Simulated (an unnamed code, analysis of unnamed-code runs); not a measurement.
# Charge state 0 of Si_Al in Al2O3 (R-3c)

How does the lattice of Al2O3 (R-3c) respond to Si_Al at charge 0, and which states lie at the filling edge? The model is a cell of 80 host atoms with 1 Al taken out and 1 Si put in.

Method: plane-wave PAW DFT, PBE; relaxation and single points of a defect supercell, in the unnamed code.

## 1. The starting structure

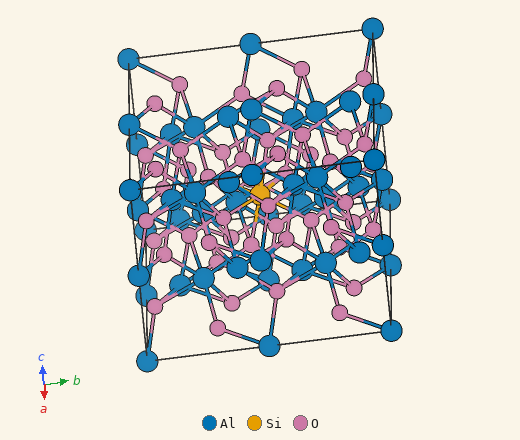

Start, viewed slightly off an axis; aluminium blue, silicon orange, oxygen pink. Bonds to atoms that aren't drawn are left out. Some periodic images of atoms are drawn too.

The cell holds 80 atoms: 31 Al, 1 Si and 48 O. Its edges and angles: a = 10.361 Å, b = 10.361 Å, c = 10.361 Å, α = 55.3°, β = 55.3°, γ = 55.3°. It derives from Al2O3 (space group R-3c). Nearest the centre at fractional (0.426, 0.426, 0.426): Si2 at 0.00 Å, O49 at 1.87 Å, O26 at 1.87 Å, O20 at 1.87 Å, O18 at 1.99 Å, O25 at 1.99 Å, O47 at 1.99 Å, Al1 at 2.68 Å.

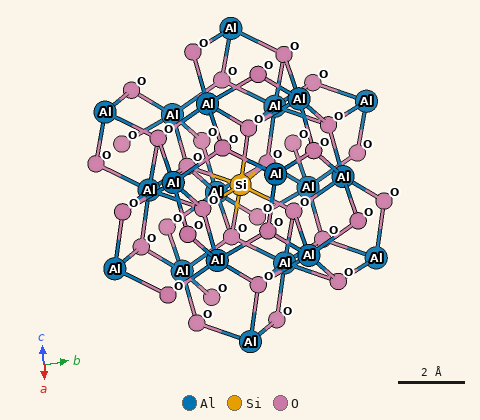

The atoms within 5 Å of the centre.

Coordinates:

```xyz
80
Lattice="4.8079 2.7758 8.7484 -4.8079 2.7758 8.7484 0.0000 -5.5517 8.7484" Properties=species:S:1:pos:R:3 pbc="T T T"
Al    0.0000    0.0000    8.5020
Si    0.0000    0.0000   11.1819
Al    0.0000    0.0000    1.9407
Al    0.0000    0.0000    4.6206
O     0.9320   -1.3879    5.4678
O     1.6680    0.1132    7.6549
O    -1.6680   -0.1132    5.4678
O     0.7360    1.5011    5.4678
O    -0.7360   -1.5011    7.6549
O    -0.9320    1.3879    7.6549
Al    0.0000   -2.7758   12.8762
Al    0.0000   -2.7758   15.5562
Al    0.0000   -2.7758    6.3149
Al    0.0000   -2.7758    8.9948
O     0.9320   -4.1637    9.8420
O     1.6680   -2.6626   12.0291
O    -1.6680   -2.8890    9.8420
O     0.7360   -1.2747    9.8420
O    -0.7360   -4.2769   12.0291
O    -0.9320   -1.3879   12.0291
Al   -2.4039    1.3879   12.8762
Al   -2.4039    1.3879   15.5562
Al   -2.4039    1.3879    6.3149
Al   -2.4039    1.3879    8.9948
O    -1.4719    0.0000    9.8420
O    -0.7360    1.5011   12.0291
O    -4.0719    1.2747    9.8420
O    -1.6680    2.8890    9.8420
O    -3.1399   -0.1132   12.0291
O    -3.3360    2.7758   12.0291
Al   -2.4039   -1.3879   17.2504
Al   -2.4039   -1.3879   19.9304
Al   -2.4039   -1.3879   10.6891
Al   -2.4039   -1.3879   13.3691
O    -1.4719   -2.7758   14.2162
O    -0.7360   -1.2747   16.4033
O    -4.0719   -1.5011   14.2162
O    -1.6680    0.1132   14.2162
O    -3.1399   -2.8890   16.4033
O    -3.3360    0.0000   16.4033
Al    2.4039    1.3879   12.8762
Al    2.4039    1.3879   15.5562
Al    2.4039    1.3879    6.3149
Al    2.4039    1.3879    8.9948
O     3.3360    0.0000    9.8420
O     4.0719    1.5011   12.0291
O     0.7360    1.2747    9.8420
O     3.1399    2.8890    9.8420
O     1.6680   -0.1132   12.0291
O     1.4719    2.7758   12.0291
Al    2.4039   -1.3879   17.2504
Al    2.4039   -1.3879   19.9304
Al    2.4039   -1.3879   10.6891
Al    2.4039   -1.3879   13.3691
O     3.3360   -2.7758   14.2162
O     4.0719   -1.2747   16.4033
O     0.7360   -1.5011   14.2162
O     3.1399    0.1132   14.2162
O     1.6680   -2.8890   16.4033
O     1.4719    0.0000   16.4033
Al    0.0000    2.7758   17.2504
Al    0.0000    2.7758   19.9304
Al    0.0000    2.7758   10.6891
Al    0.0000    2.7758   13.3691
O     0.9320    1.3879   14.2162
O     1.6680    2.8890   16.4033
O    -1.6680    2.6626   14.2162
O     0.7360    4.2769   14.2162
O    -0.7360    1.2747   16.4033
O    -0.9320    4.1637   16.4033
Al    0.0000    0.0000   21.6246
Al    0.0000    0.0000   24.3046
Al    0.0000    0.0000   15.0633
Al    0.0000    0.0000   17.7433
O     0.9320   -1.3879   18.5904
O     1.6680    0.1132   20.7775
O    -1.6680   -0.1132   18.5904
O     0.7360    1.5011   18.5904
O    -0.7360   -1.5011   20.7775
O    -0.9320    1.3879   20.7775
```

Known beforehand: the electronic dielectric constant, (3.29, 3.29, 3.26), and the static one, (9.66, 9.66, 11.75), from a response run on this crystal (DFPT, PBEsol) at that run's own cell.

The cell's shortest repeat is 9.6 Å.

The run is spin-polarised, with the moment locked to 1 μB.

## 2. Relaxation, PBE

Random displacements of about 0.05 Å break the site symmetry at the start, so that the relaxation can reach a distorted minimum if there is one. Forces are taken at the zone centre alone. The electron count is odd, so at least one spin is unpaired; this run locks the moment at 1 μB.

q0_M1.relax_smeared/input.yaml reads:

```yaml
crystal:
  lattice:
    - [2.40394176, 1.38791642, 4.3742071]
    - [-2.40394176, 1.38791642, 4.3742071]
    - [0.0, -2.77583285, 4.3742071]
  atoms:
    - { symbol: Al, position: [0.64788771, 0.64788771, 0.64788771] }
    - { symbol: Al, position: [0.85211229, 0.85211229, 0.85211229] }
    - { symbol: Al, position: [0.14788771, 0.14788771, 0.14788771] }
    - { symbol: Al, position: [0.35211229, 0.35211229, 0.35211229] }
    - { symbol: O, position: [0.44385086, 0.05614914, 0.75] }
    - { symbol: O, position: [0.94385086, 0.25, 0.55614914] }
    - { symbol: O, position: [0.05614914, 0.75, 0.44385086] }
    - { symbol: O, position: [0.75, 0.44385086, 0.05614914] }
    - { symbol: O, position: [0.25, 0.55614914, 0.94385086] }
    - { symbol: O, position: [0.55614914, 0.94385086, 0.25] }
  supercell: [2, 2, 2]
  defects: [{ substitution: { at: 1, symbol: Si } }]
basis:
  ecutwfc: 420
  xc_grid: 2
hamiltonian:
  xc: pbe
  pseudopotentials: { kind: paw, paw: { folder: soft_1 } }
kpoints:
  mp_grid: { grid: [1, 1, 1] }
magnetization:
  spin_polarized: true
  initial_magnetization: 1
  spin_locking: { lock_magnetization: hard }
scf:
  occupations: { method: fermi_dirac, width: 0.01 }
  max_iter: 100
output:
  forces: true
  charged_corrections: { epsilon: [3.29, 3.29, 3.26], static_epsilon: [9.66, 9.66, 11.75] }
relax:
  f_tol: 0.01
  max_steps: 80
  random_displacement: { amplitude: 0.05, seed: 5253 }
checkpoint:
  write: "../q0_M1.relax_smeared.run"
  compress: false
  write_wavefunctions: true
  write_every: 100000
```

On the command line:

```sh
$ dft run input.yaml --threads 4 --pin off --max-ram 11304MiB --backend cpu --events-out ev --progress --plain --runs-dir out
```

Numbers of over 12 decimals in the logs are rounded to 6 here.

The log of the run:

```text
[... repeated set-up lines and file paths are left out, and long positions are rounded to six places ...]
Engine: dft, aarch64-unknown-linux-gnu
Pseudopotentials: kind: paw
Pseudopotential: Al, paw, valence charge 3, recommended cutoff 420 eV (normal), soft_1/Al.paw
Pseudopotential: Si, paw, valence charge 4, recommended cutoff 420 eV (normal), soft_1/Si.paw
Pseudopotential: O, paw, valence charge 6, recommended cutoff 420 eV (normal), soft_1/O.paw
Functional definition: PBE
  parameter kappa = 0.804
  parameter beta = 0.066725
  exchange = pbe_x(kappa = kappa, mu = beta*pi^2/3)
  correlation = pbe_c(beta = beta)
Crystal: 80 atoms, lattice volume = 700.532 Å³
Basis set: ecut = 420 eV, 13721 PW (Γ), exchange–correlation on 144×144×144 points (8 copies of the dense FFT grid, shifted against one another)
Bands: 273, of which v1, the nominal top of the filled ones, is band 193 counted from 1 (192 counted from 0)
Symmetry: 1 space group operations
k-points: 1
Non-local potential: Al, projectors of the file, l = 0: 2, l = 1: 2, l = 2: 1
Non-local potential: Si, projectors of the file, l = 0: 2, l = 1: 2, l = 2: 1
Non-local potential: O, projectors of the file, l = 0: 2, l = 1: 2, l = 2: 1
PAW form: soft (Blöchl's): semilocal exchange-correlation on the pseudo side does not see the compensation charge
PAW one-centre angular grid: Al, 110 points (default); XC on 64 Gauss nodes
PAW one-centre angular grid: Si, 110 points (default); XC on 64 Gauss nodes
PAW one-centre angular grid: O, 110 points (default); XC on 64 Gauss nodes
Initial density: superposition of atomic densities (chi_scale 0.1, normalization cell, long waves kept (reshape's long-wave potential 0.05 eV rms))
Starting moments: Σ|m| = 1 μB on 80 of 80 sites
Initial wavefunctions: pseudopotential atomic-orbital guess
Functional: x = pbe(κ = 0.804, μ = 0.219515), c = pbe(β = 0.066725)
SCF iter   1: F=—  HF=-44677.203679 eV  |F-HF|=—  |Δ(HF+E_count)|=         —  Δρ=6.41e-2 (↑6.34e-2 ↓6.41e-2)  dr2=1.09e2  dr2_m=1.01e-2  M=1.000 μB ∫|m|=1.002 μB  β_m=0.30  ethr=3.10e-3  ⟨swp⟩=6.0  Hψ=2312  notcnv=0  defer=80
preconditioner: auto → Resta (q_TF=auto, 2.469 Å⁻¹)  ε∞=3.3  [insulator: Δε(μ)=1.420 eV  Ē_g=18.071 eV  σ=0.010 eV  W_gap=1.00  n_scr=174 (ndim 8)  ℏωp=27.5 eV  f_vac=0.000  D(μ)=0.00/eV (n_scr^D=0)  ε∞_Penn≈3.3]
spin=Collinear: Resta preconditioning applied to the charge; magnetization (m = ρ↑ − ρ↓) channel mixes plain (no charge-response kernel on spin).
SCF iter   2: F=—  HF=-44654.359005 eV  |F-HF|=—  |Δ(HF+E_count)|=    2.28e1  Δρ=2.99e-2 (↑2.92e-2 ↓2.99e-2)  dr2=2.55e1  dr2_m=1.58e-2  M=1.000 μB ∫|m|=1.008 μB  β_m=0.42  ethr=3.10e-3  ⟨swp⟩=2.0  Hψ=997  notcnv=0  defer=152
SCF iter   3: F=—  HF=-44648.547669 eV  |F-HF|=—  |Δ(HF+E_count)|=    5.81e0  Δρ=1.30e-2 (↑1.29e-2 ↓1.30e-2)  dr2=2.36e0  dr2_m=1.11e-2  M=1.000 μB ∫|m|=1.026 μB  β_m=0.71  ethr=3.10e-3  ⟨swp⟩=2.0  Hψ=901  notcnv=0  defer=153
SCF iter   4: F=—  HF=-44648.486171 eV  |F-HF|=—  |Δ(HF+E_count)|=   6.15e-2  Δρ=1.19e-3 (↑1.19e-3 ↓1.08e-3)  dr2=3.01e-2  dr2_m=4.22e-4  M=1.000 μB ∫|m|=1.048 μB  β_m=0.71  ethr=6.13e-4  ⟨swp⟩=3.5  Hψ=882  notcnv=0  defer=153
SCF iter   5: F=—  HF=-44648.496777 eV  |F-HF|=—  |Δ(HF+E_count)|=   1.06e-2  Δρ=4.89e-4 (↑4.89e-4 ↓4.54e-4)  dr2=4.49e-3  dr2_m=2.57e-5  M=1.000 μB ∫|m|=1.049 μB  β_m=0.74  ethr=7.81e-6  ⟨swp⟩=3.5  Hψ=815  notcnv=0  defer=153
SCF iter   6: F=—  HF=-44648.499693 eV  |F-HF|=—  |Δ(HF+E_count)|=   2.92e-3  Δρ=2.27e-4 (↑2.27e-4 ↓2.11e-4)  dr2=1.01e-3  dr2_m=3.10e-6  M=1.000 μB ∫|m|=1.049 μB  β_m=0.76  ethr=1.17e-6  ⟨swp⟩=2.0  Hψ=786  notcnv=0  defer=153
SCF iter   7: F=—  HF=-44648.500758 eV  |F-HF|=—  |Δ(HF+E_count)|=   1.07e-3  Δρ=6.40e-5 (↑5.99e-5 ↓6.40e-5)  dr2=1.07e-4  dr2_m=2.51e-7  M=1.000 μB ∫|m|=1.049 μB  β_m=0.80  ethr=2.63e-7  ⟨swp⟩=2.0  Hψ=844  notcnv=0  defer=153
SCF iter   8: F=—  HF=-44648.500828 eV  |F-HF|=—  |Δ(HF+E_count)|=   6.98e-5  Δρ=2.31e-5 (↑2.31e-5 ↓2.28e-5)  dr2=1.25e-5  dr2_m=5.30e-9  M=1.000 μB ∫|m|=1.049 μB  β_m=0.81  ethr=2.78e-8  ⟨swp⟩=2.0  Hψ=774  notcnv=0  defer=153
SCF iter   9: F=—  HF=-44648.500832 eV  |F-HF|=—  |Δ(HF+E_count)|=   3.80e-6  Δρ=1.34e-5 (↑1.34e-5 ↓1.31e-5)  dr2=3.57e-6  dr2_m=8.87e-9  M=1.000 μB ∫|m|=1.049 μB  β_m=0.71  ethr=6.49e-10  ⟨swp⟩=4.0  Hψ=1545  notcnv=0
SCF iter  10: F=-44648.500832 eV  HF=-44648.500832 eV  |F-HF|=4.91e-8  |Δ(HF+E_count)|=   3.97e-7  Δρ=1.81e-6 (↑1.80e-6 ↓1.81e-6)  dr2=5.72e-8  dr2_m=4.92e-10  M=1.000 μB ∫|m|=1.049 μB  ethr=6.49e-10  ⟨swp⟩=3.0  Hψ=1228  notcnv=0
SCF 1 converged in 10 iterations: F = -44648.500832 eV  dr2 = 5.72e-8
  greatest PAW one-centre occupation: 0.872 electrons in one spin orbital (limit 2), on the O atom at site 25 (counted from 0), in its partial waves of l = 0
relax step   1: F+E_penalty+E_count = -44648.50083174 eV  Δ(F+E_penalty+E_count) = +0.000e0 eV  max|allowed force component| = 1.829e0 eV/Å  Δτ_max = 0.0000 Å  (10 SCF iters, dr2 threshold 2.50e-6 eV, accepted)
[... the SCF cycles and remarks between the steps are left out from here to the last step ...]
relax step   2: F+E_penalty+E_count = -44649.67017403 eV  Δ(F+E_penalty+E_count) = -1.169e0 eV  max|allowed force component| = 1.210e0 eV/Å  Δτ_max = 0.0466 Å  (5 SCF iters, dr2 threshold 1.00e-4 eV, accepted)
relax step   3: F+E_penalty+E_count = -44650.06807274 eV  Δ(F+E_penalty+E_count) = -3.979e-1 eV  max|allowed force component| = 1.850e0 eV/Å  Δτ_max = 0.2000 Å  (7 SCF iters, dr2 threshold 9.15e-5 eV, accepted)
relax step   4: F+E_penalty+E_count = -44650.50518282 eV  Δ(F+E_penalty+E_count) = -4.371e-1 eV  max|allowed force component| = 7.063e-1 eV/Å  Δτ_max = 0.0768 Å  (5 SCF iters, dr2 threshold 1.00e-4 eV, accepted)
relax step   5: F+E_penalty+E_count = -44650.53374458 eV  Δ(F+E_penalty+E_count) = -2.856e-2 eV  max|allowed force component| = 6.715e-2 eV/Å  Δτ_max = 0.0520 Å  (5 SCF iters, dr2 threshold 7.27e-5 eV, accepted)
relax step   6: F+E_penalty+E_count = -44650.53537823 eV  Δ(F+E_penalty+E_count) = -1.634e-3 eV  max|allowed force component| = 1.412e-2 eV/Å  Δτ_max = 0.0046 Å  (5 SCF iters, dr2 threshold 2.82e-7 eV, accepted)
SCF iter   1: F=—  HF=-44650.534914 eV  |F-HF|=—  |Δ(HF+E_count)|=         —  Δρ=3.46e-5 (↑2.86e-5 ↓3.46e-5)  dr2=2.96e-5  dr2_m=2.77e-7  M=1.000 μB ∫|m|=1.032 μB  β_m=0.30  ethr=8.67e-8  ⟨swp⟩=4.0  Hψ=1283  notcnv=0  defer=151
SCF iter   2: F=—  HF=-44650.535434 eV  |F-HF|=—  |Δ(HF+E_count)|=   5.19e-4  Δρ=2.30e-5 (↑1.92e-5 ↓2.30e-5)  dr2=1.23e-5  dr2_m=1.88e-7  M=1.000 μB ∫|m|=1.032 μB  β_m=0.57  ethr=7.69e-9  ⟨swp⟩=1.0  Hψ=628  notcnv=0  defer=151
SCF iter   3: F=—  HF=-44650.535431 eV  |F-HF|=—  |Δ(HF+E_count)|=   3.00e-6  Δρ=4.61e-6 (↑4.61e-6 ↓4.48e-6)  dr2=4.59e-7  dr2_m=1.77e-8  M=1.000 μB ∫|m|=1.032 μB  β_m=0.61  ethr=3.19e-9  ⟨swp⟩=2.0  Hψ=699  notcnv=0  defer=151
iter 4 did not close the SCF: its close was put off for a magnetic moment that had not settled (scf_convergence_deferred on its scf_iter line)
SCF iter   4: F=-44650.535431 eV  HF=-44650.535431 eV  |F-HF|=2.26e-8  |Δ(HF+E_count)|=   2.25e-8  Δρ=1.95e-6 (↑1.95e-6 ↓1.60e-6)  dr2=7.74e-8  dr2_m=1.84e-9  M=1.000 μB ∫|m|=1.032 μB  β_m=0.73  ethr=2.60e-11  ⟨swp⟩=3.5  Hψ=1325  notcnv=0
SCF iter   5: F=-44650.535431 eV  HF=-44650.535431 eV  |F-HF|=1.11e-9  |Δ(HF+E_count)|=   3.75e-9  Δρ=4.42e-7 (↑4.42e-7 ↓4.02e-7)  dr2=2.97e-9  dr2_m=9.58e-11  M=1.000 μB ∫|m|=1.032 μB  ethr=2.01e-11  ⟨swp⟩=1.5  Hψ=1335  notcnv=0
SCF 7 converged in 5 iterations: F = -44650.535431 eV  dr2 = 2.97e-9
relax step   7: F+E_penalty+E_count = -44650.53543058 eV  Δ(F+E_penalty+E_count) = -5.235e-5 eV  max|allowed force component| = 4.025e-3 eV/Å  Δτ_max = 0.0013 Å  (5 SCF iters, accepted)
NSCF: frozen V_eff on 1 k-points
the band table was solved once a step of the walk had ended and its energy, with any forces and stress, was formed, with the checks that follow a solve (2625 applications of the Hamiltonian). They found nothing against the state; [...]
SCF converged after 5 iterations
Magnetization: 1.0000 μB (193.0000 up, 192.0000 down)
Absolute magnetization: 1.0318 μB (∫|ρ↑−ρ↓|, with the PAW one-centre terms)
Spin contamination: 0.0001 ħ² per cell (⟨S²⟩ above its minimum at these occupations)
Per-site moments (μB) at R_I (Å): [(0.00402353, 0.764729), (0.020820, 0.736979), (0.00465914, 0.772971), [... 77 left out ...]
Free energy (F): -44650.535431 eV
Harris-Foulkes:  -44650.535431 eV  (|F-HF|=1.11e-9)
Internal energy: -44650.535431 eV  (E = F + TS)
E sigma→0 (E₀):  -44650.535431 eV
Fermi energy:    13.068385 (↑ 14.104412, ↓ 10.231071) eV
--- Per-component energies (eV) ---
  E_band       = 423.568241
  E_kinetic    = 9114.929751
  E_local      = -15952.296785  (includes V_loc(G=0)·N_el)
  E_nonlocal   = 2811.484370
  E_hartree    = 6062.809706
  E_xc         = -4747.305509
  E_vxc        = -5455.362162  (∫ρ·V_xc dr)
  E_paw        = -22897.509100  (= ΣΔE_a)
  E_vpaw       = -2220.846220  (= ΣTr[D̂ρ^β])
  E_aug_tail   = 0.037852  (compensation charges beyond the density's cutoff)
  E_ewald      = -19042.685715
  E_smearing   = -0.000000  (= −TS)
  E_closure    = -0.000000  (closes the sum)
  Σ components = -44650.535431   (vs F -44650.535431, Δ=0.00e0)
--- Forces (eV/Å), atoms counted from 1 ---
  atom   1  Al     0.00003958    -0.00004724     0.00402467
  atom   2  Si    -0.00012814     0.00039203    -0.00196197
  [... 15 atoms left out ...]
  atom  18  O      0.00150949    -0.00272386    -0.00227847
  [... 1 atom left out ...]
  atom  20  O     -0.00159189    -0.00274103     0.00186554
  [... 4 atoms left out ...]
  atom  25  O     -0.00287864     0.00011064    -0.00191463
  atom  26  O     -0.00150089     0.00246825     0.00166576
  [... 6 atoms left out ...]
  atom  33  Al     0.00237168     0.00156133     0.00075863
  [... 13 atoms left out ...]
  atom  47  O      0.00153587     0.00251833    -0.00200131
  [... 1 atom left out ...]
  atom  49  O      0.00312002     0.00020433     0.00184034
  [... 13 atoms left out ...]
  atom  63  Al     0.00023490    -0.00271726     0.00070309
  [... 17 atoms left out ...]
  max |Σ_I F_I| component: 1.74e-6 eV/Å
--- Band table (eV) ---
  k-point 0 ↑: bands = ["-11.8155", "-11.1375", "-10.7208", "-10.6285", [... 265 left out ...] "20.1418", "20.1418", "20.1817", "20.2724"]
  k-point 0 ↓: bands = ["-11.7950", "-11.1188", "-10.7046", "-10.6115", [... 265 left out ...] "20.1846", "20.1846", "20.2221", "20.3151"]
--- Relaxed structure (7 steps of the walk, 7 accepted, 0 SCFs on fresh bases) ---
  F+E_penalty+E_count = -44650.53543058 eV   max|allowed force component| = 4.025e-3 eV/Å
  atoms:
    - { symbol: Al, position: [0.322190, 0.321462, 0.322765] }
    - { symbol: Si, position: [0.424540, 0.423809, 0.425121] }
    [... 15 atoms left out ...]
    - { symbol: O, position: [0.376420, 0.226834, 0.526162] }
    [... 1 atom left out ...]
    - { symbol: O, position: [0.287652, 0.466034, 0.615762] }
    [... 4 atoms left out ...]
    - { symbol: O, position: [0.227559, 0.524856, 0.376997] }
    - { symbol: O, position: [0.466764, 0.614455, 0.288229] }
    [... 6 atoms left out ...]
    - { symbol: Al, position: [0.071981, 0.574716, 0.575556] }
    [... 13 atoms left out ...]
    - { symbol: O, position: [0.525584, 0.375690, 0.228138] }
    [... 1 atom left out ...]
    - { symbol: O, position: [0.615184, 0.286922, 0.467342] }
    [... 13 atoms left out ...]
    - { symbol: Al, position: [0.575443, 0.574250, 0.072561] }
    [... 17 atoms left out ...]
```

It took 54 s on 4 threads of Arm Neoverse V2, shared host; peak memory 1.4 GiB.

The steps of the relaxation:

```
step  energy less that of the first step (eV)  largest force component (eV/Å)
   1                                   0.0000                          1.8290
   2                                  -1.1693                          1.2101
   3                                  -1.5672                          1.8501
   4                                  -2.0044                          0.7063
   5                                  -2.0329                          0.0671
   6                                  -2.0345                          0.0141
   7                                  -2.0346                          0.0040
```

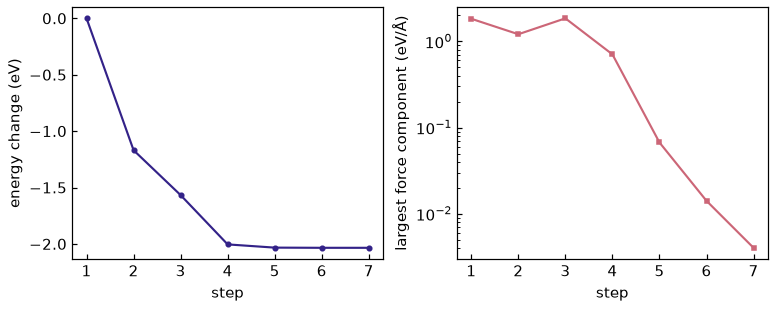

Energy and largest force along the relaxation.

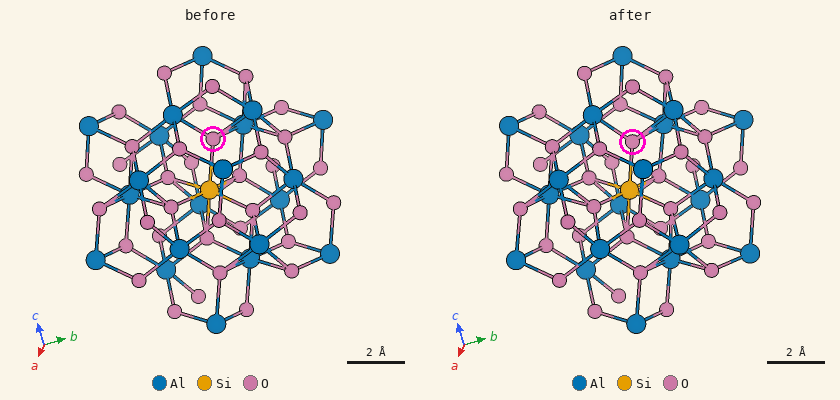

Before and after: the atoms that start within 5 Å of the centre. O20, which moves most, is ringed if it is among them.

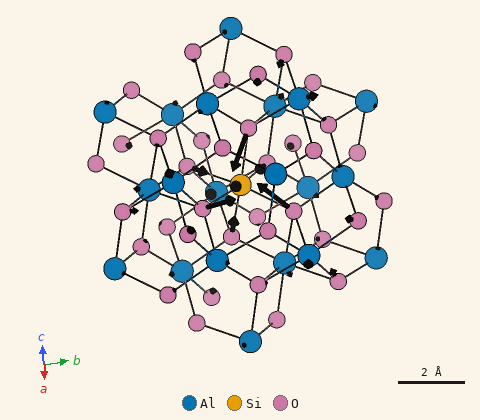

Displacements in the relaxation from the typed sites near the centre, exaggerated, the mean shift taken out; the longest in the cell stands for 0.11 Å.

The atoms that moved most (Å, from the sites as typed, ahead of the random displacement, the mean shift of all atoms taken out):

```
atom      dx      dy      dz  length
 O20   0.071   0.067  -0.053   0.111
 O26   0.022  -0.095  -0.053   0.111
 O49  -0.093   0.028  -0.053   0.111
 Al1   0.000   0.000  -0.052   0.052
 O18  -0.020   0.033   0.034   0.052
 O47  -0.019  -0.034   0.034   0.052
 O25   0.039   0.001   0.034   0.052
 Si2   0.000   0.000  -0.046   0.046
```

The largest force component ends at 0.0040 eV/Å, within the tolerance of 0.01 eV/Å. The energy fell by 2.03 eV, counted from the randomly displaced start.

Neighbours of Si2 at the end:

```
atom  distance (Å)
 O20         1.787
 O49         1.787
 O26         1.787
 O18         1.908
 O47         1.908
 O25         1.908
 Al1         2.686
Al53         2.829
Al33         2.829
Al63         2.829
```

(Part 1 of 2 ends here.)

[Logs are printed without paths, hosts, clocks, repeated set-up lines and the standing remarks that a program may print on its own settings, such as how far it seeks lower states.]

[Hosts, paths, dates, database ids (printed as entryN), source tags and the programs' standing remarks are cut or masked in the printed files.]

[A defect's name tells the site on which it was built; relaxed atoms can leave that site.]

[For some hosts the program warned that the k-mesh of the response run may be too coarse for force constants and the static dielectric constant; such warnings are not shown here.]
